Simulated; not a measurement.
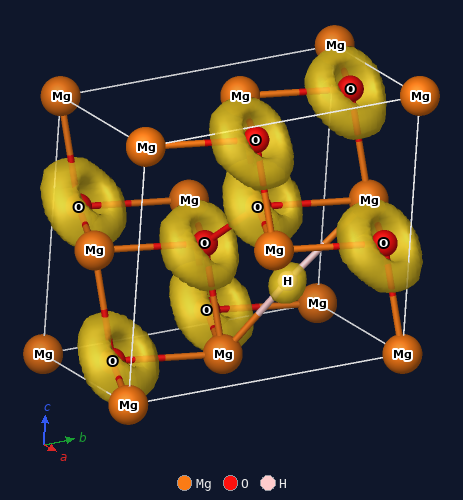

*Mg₄HO₈ (cell charge +1, with a compensating background) (cell with a defect). Isosurface of the electron localisation function at 0.8 (yellow), seen slightly off an axis. Only the valence region is drawn (cores and ρ < 0.01 e/Å³ removed). Sticks mark near contacts.*

A point of a scan over the structure, not its minimum; not relaxed (largest force 1.8 eV/Å); PAW files of the earlier set (soft_1).

Level of theory: DFT PBE, scalar-relativistic, plane waves, PAW.

What do the ELF domains correspond to?

Answer. The surface consists of one region around a hydrogen nucleus and eight regions wrapped around O (the valence shell of each), counted in one cell of 13 atoms. Regions shared between cells count once. Along the contacts the grid gives the following. O–O (1.49 Å): the ELF peaks at about 0.70 between the atoms. Mg–H (1.88 Å): the ELF climbs to about 0.95 towards the hydrogen.

Does the calculation make it a metal, or give it a gap?

Answer. It is gapped, with a Kohn–Sham gap of 0.26 eV on the k-point mesh, an upper bound to the gap of this method.

Time and hardware: the PBE single point behind this (13 atoms in its input) needed 62 s of wall time on 4 threads of Arm Neoverse N1, with a peak memory of 0.8 GiB. Command: `dft run input.yaml --threads 4 --pin off --max-ram 8192MiB --backend cpu --events-out ev --progress --plain --runs-dir out`. The host was shared, and the program was a development build.
